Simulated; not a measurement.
# K₃NaS₂O₈ seen along its three axes

K₃NaS₂O₈ (space group P3̄m1, No. 164), a = 5.673 Å and c = 7.303 Å. Cell and atoms were relaxed with PBEsol.

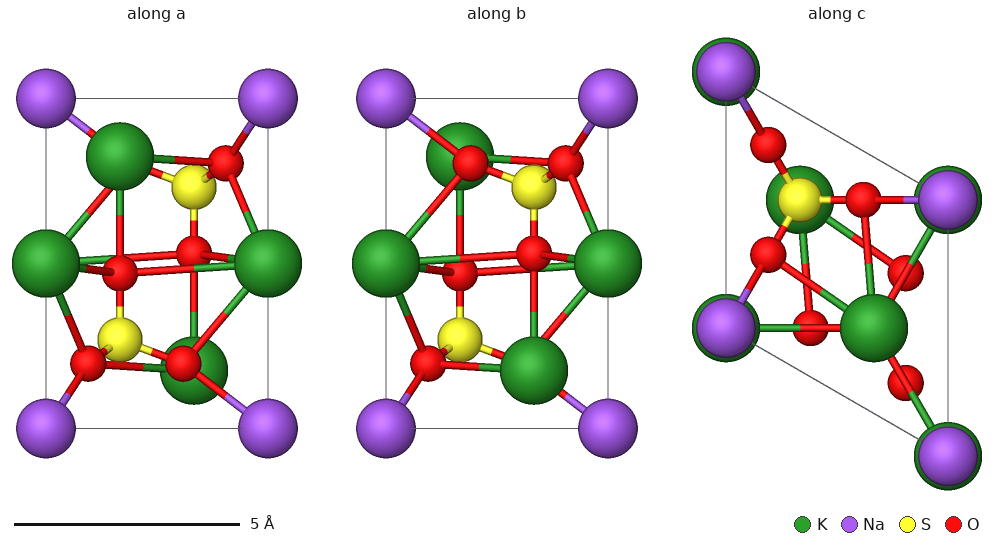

Down c the outline of the cell is a rhombus with angles of 60° and 120°, 5.67 Å on a side. The other two views show the cell's height c = 7.30 Å.

Atoms that lie behind one another merge in such a view: the 24 balls drawn show at 16 places down a, 16 places down b and 12 places down c.

Whether K₃NaS₂O₈ takes this structure at room conditions isn't tested here.

Cost of the run (cell relaxation, PBEsol, K3NaS2O8, 14 atoms, k-mesh 6×6×4, cutoff 420 eV): 2.3 min of wall time on 1 thread of Arm Neoverse V2, shared host.
